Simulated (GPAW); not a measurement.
The calculation's input:

```
from ase.dft.bandgap import bandgap
from ase.io import read, write
from ase.units import Bohr, GPa
from gpaw import GPAW, PW
from gpaw.elf import elf_from_dft_calculation

atoms = read('CdTe.xyz')

calc = GPAW(mode=PW(600),
            xc='PBE',
            kpts={'size': (7, 7, 7), 'gamma': True},
            occupations={'name': 'methfessel-paxton', 'order': 0, 'width': 0.027000000000000003},
            nbands=18,
            convergence={'density': 1e-05, 'energy': 1e-05},
            maxiter=150,
            txt='gpaw.txt')
atoms.calc = calc
energy = atoms.get_potential_energy()
forces = atoms.get_forces()
stress = atoms.get_stress()
calc.write('gs.gpw')
write('result.traj', atoms)
print(f'Energy: {energy:.6f} eV')
print('Forces (eV/A):')
print(forces.round(4))
print('Stress (GPa):', (stress / GPa).round(3))
print('Fermi level:', round(calc.get_fermi_level(), 4), 'eV')
print(f'Gap: {bandgap(calc)[0]:.4f} eV, direct: {bandgap(calc, direct=True)[0]:.4f} eV')

# fields on the real-space grid
write('density.cube', atoms, data=calc.get_pseudo_density() * Bohr**3)
write('potential.cube', atoms, data=calc.get_electrostatic_potential())
write('elf.cube', atoms, data=elf_from_dft_calculation(calc).data)
```

Launched as:

```sh
OMP_NUM_THREADS=1 python run.py
```

Below, planes, directions and counts refer to the conventional cell (a = 6.41 Å, b = 6.41 Å, c = 6.41 Å, α = 90.00°, β = 90.00°, γ = 90.00°).

Space group F-43m; computed pressure about 4 GPa in this cell.

Theory: Kohn-Sham DFT of a periodic cell, PBE, GPAW PAW data sets (gpaw-data 1.2.1) (GPAW 26.7.0).

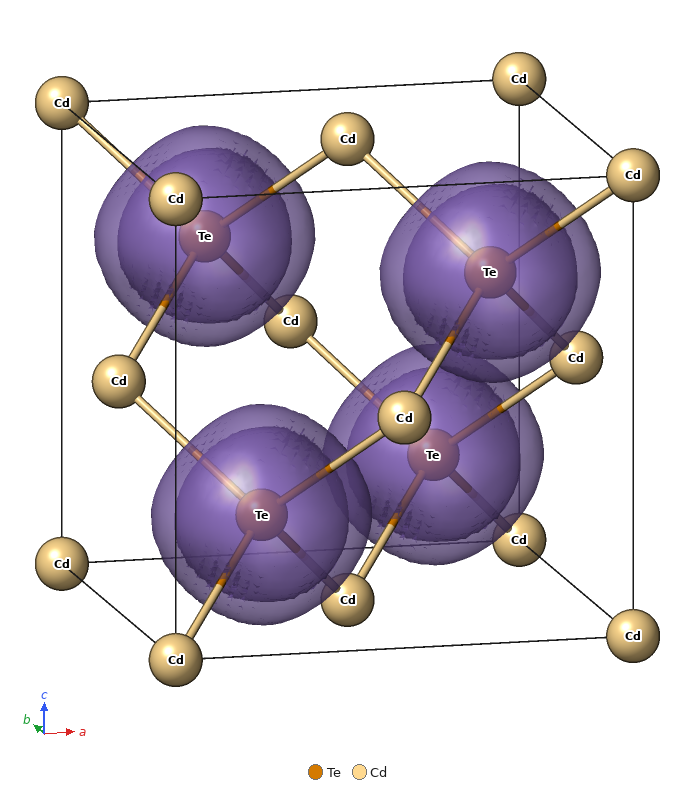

CdTe. Isosurface of the ELF at 0.6 (purple), seen slightly off an axis. Only the valence region is drawn (cores and ρ < 0.01 e/Å³ removed). Sticks mark near contacts.

What do the ELF domains correspond to?

Answer. The ELF exceeds this value in four regions wrapped around Te (the valence shell of each), counted in one cell of 8 atoms. Any copies at cell faces, edges or corners count once.

Values along the shortest contacts:
Cd–Te (2.78 Å): the ELF is about 0.50 at the midpoint.

Metal or insulator at this level of theory?

Answer. It is gapped, with a Kohn–Sham gap of 0.87 eV on the k-point mesh, an upper bound to the gap of this method.

The PBE single point behind this (2 atoms in its input) needed 14 s on one thread of Arm Neoverse V2. The host was shared, so the time is rough.
